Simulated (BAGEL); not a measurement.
**CH2S (SMILES C=S) at HF/def2-TZVPP (density fitting with cc-pvqz-jkfit)**

Aim: the energy change on altering one bond length of CH2S at HF/def2-TZVPP (density fitting with cc-pvqz-jkfit), from 2 runs. 

Program for the calculation: BAGEL 1.2.2.

**What was measured.**

From NIST CCCBDB, for the gas: dipole moment 1.65 D.

The results are compared with them further down.

## Step 1: The structure to begin with

The species is CH2S (4 atoms), meant as a singlet with charge 0. As SMILES, `C=S`. The coordinates come from a PBE0-D4/def2-TZVP relaxation.

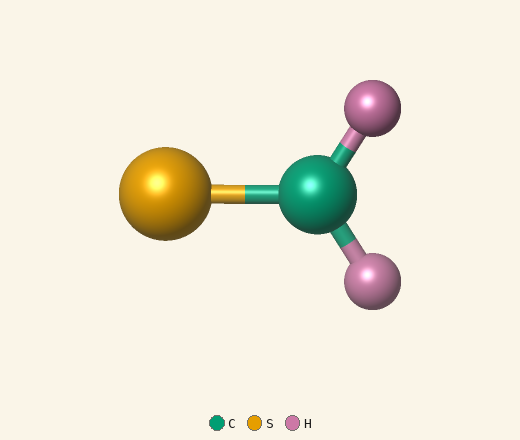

The structure, seen from a chosen angle (carbon teal, sulfur amber, hydrogen pink).

## Step 2: A single-point energy at HF/def2-TZVPP (density fitting with cc-pvqz-jkfit)

hf.json reads:

```json
{ "bagel": [

{
  "title": "molecule",
  "basis": "tzvpp",
  "df_basis": "cc-pvqz-jkfit",
  "angstrom": true,
  "geometry": [
    { "atom": "C", "xyz": [      -0.096100,      -0.033540,      -0.040190 ] },
    { "atom": "S", "xyz": [       1.308390,       0.456540,       0.547110 ] },
    { "atom": "H", "xyz": [      -0.972060,      -0.177290,       0.593080 ] },
    { "atom": "H", "xyz": [      -0.240220,      -0.245710,      -1.100000 ] }
  ]
},

{ "title": "hf" },

{ "title": "print", "file": "orbitals.molden", "orbitals": true }

]}
```

Launch:

```
BAGEL_NUM_THREADS=1 BAGEL hf.json > hf.out
```

Log:

```text
* using 1 threads per process

  ===============================================================
  ===============================================================

  *** Geometry ***

  { "atom" : "C", "xyz" : [     -0.181603,     -0.063381,     -0.075948 ] },
  { "atom" : "S", "xyz" : [      2.472499,      0.862736,      1.033888 ] },
  { "atom" : "H", "xyz" : [     -1.836927,     -0.335030,      1.120759 ] },
  { "atom" : "H", "xyz" : [     -0.453950,     -0.464325,     -2.078699 ] },

  Number of auxiliary basis functions:      356

  Since a DF basis is specified, we compute 2- and 3-index integrals:
    o Being stored without compression. Storage requirement is 0.029 GB

  Number of basis functions:      101
  Number of electrons      :       24

    * METHOD: MOLECULE                             0.11

  *** RHF ***

  === Nuclear Repulsion ===
    45.0283018810

      * DIIS with orbital gradients will be used.

  === RHF iteration (tzvpp) ===
      0       -436.51297740          0.01102144           0.03
      1       -436.54488387          0.00502359           0.03
      2       -436.55169053          0.00172302           0.03
      3       -436.55272656          0.00032701           0.03
      4       -436.55277870          0.00008709           0.03
      5       -436.55278599          0.00003283           0.03
      6       -436.55278711          0.00001129           0.03
      7       -436.55278726          0.00000448           0.03
      8       -436.55278728          0.00000118           0.03
      9       -436.55278728          0.00000062           0.03
     10       -436.55278728          0.00000015           0.03
     11       -436.55278728          0.00000006           0.03
     12       -436.55278728          0.00000002           0.03
     13       -436.55278728          0.00000001           0.03
    * SCF iteration converged.

    * Permanent dipole moment:
           (    0.720768,     0.251497,     0.301395) a.u.

    * METHOD: HF                                   0.49

    * METHOD: PRINT                                0.02

  ===============================================================
```

Wall time 0.82 s (1 thread of Arm Neoverse V2, shared host).

## Step 3: The distorted shape, same level

hf.json reads:

```json
{ "bagel" : [

{
  "title" : "molecule",
  "basis" : "tzvpp",
  "df_basis" : "cc-pvqz-jkfit",
  "angstrom" : true,
  "geometry" : [
    { "atom" : "C", "xyz" : [      -0.074478,      -0.001708,       0.118814 ] },
    { "atom" : "S", "xyz" : [       1.330012,       0.488372,       0.706114 ] },
    { "atom" : "H", "xyz" : [      -0.950438,      -0.145458,       0.752084 ] },
    { "atom" : "H", "xyz" : [      -0.240220,      -0.245710,      -1.100000 ] }
  ]
},

{ "title" : "hf" },

{ "title" : "print", "file" : "orbitals.molden", "orbitals" : true }

]}
```

Launch:

```
BAGEL_NUM_THREADS=1 BAGEL hf.json > hf.out
```

Log:

```text
* using 1 threads per process

  ===============================================================
  ===============================================================

  *** Geometry ***

  { "atom" : "C", "xyz" : [     -0.140743,     -0.003228,      0.224526 ] },
  { "atom" : "S", "xyz" : [      2.513358,      0.922889,      1.334362 ] },
  { "atom" : "H", "xyz" : [     -1.796068,     -0.274876,      1.421233 ] },
  { "atom" : "H", "xyz" : [     -0.453950,     -0.464325,     -2.078699 ] },

  Number of auxiliary basis functions:      356

  Since a DF basis is specified, we compute 2- and 3-index integrals:
    o Being stored without compression. Storage requirement is 0.029 GB

  Number of basis functions:      101
  Number of electrons      :       24

    * METHOD: MOLECULE                             0.11

  *** RHF ***

  === Nuclear Repulsion ===
    44.4339154606

      * DIIS with orbital gradients will be used.

  === RHF iteration (tzvpp) ===
      0       -436.50272019          0.00963212           0.03
      1       -436.53188343          0.00397377           0.03
      2       -436.53636140          0.00164550           0.03
      3       -436.53728560          0.00033810           0.03
      4       -436.53733905          0.00007805           0.03
      5       -436.53734483          0.00002322           0.03
      6       -436.53734538          0.00000639           0.03
      7       -436.53734542          0.00000261           0.03
      8       -436.53734543          0.00000103           0.03
      9       -436.53734543          0.00000056           0.03
     10       -436.53734543          0.00000015           0.03
     11       -436.53734543          0.00000007           0.03
     12       -436.53734543          0.00000002           0.03
     13       -436.53734543          0.00000001           0.03
    * SCF iteration converged.

    * Permanent dipole moment:
           (    0.693452,     0.238150,     0.266418) a.u.

    * METHOD: HF                                   0.48

    * METHOD: PRINT                                0.02

  ===============================================================
```

Run time: 0.78 s. Hardware: 1 thread of Arm Neoverse V2, shared host.

## Step 4: Results

Level: HF/def2-TZVPP (density fitting with cc-pvqz-jkfit).

```
                                                         quantity          value
                                        first shape: total energy  -436.55279 Eh
                                       first shape: dipole moment         2.09 D
                                         first shape: HOMO energy       -9.54 eV
                                         first shape: LUMO energy        1.28 eV
                                       first shape: HOMO–LUMO gap       10.82 eV
                                    distorted shape: total energy  -436.53735 Eh
                                   distorted shape: dipole moment         1.98 D
                                     distorted shape: HOMO energy       -9.51 eV
                                     distorted shape: LUMO energy        1.28 eV
                                   distorted shape: HOMO–LUMO gap       10.78 eV
energy change with the C1–H4 bond stretched from 1.090 to 1.254 Å       0.420 eV
```

With the C1–H4 bond stretched from 1.090 to 1.254 Å the energy rises by 0.42 eV (40.5 kJ/mol). The first shape isn't relaxed at this level, so the change isn't measured from a minimum. Experiment gives 1.65 D for the dipole moment (NIST CCCBDB), so the computed value is 0.44 D (26 %) too high.
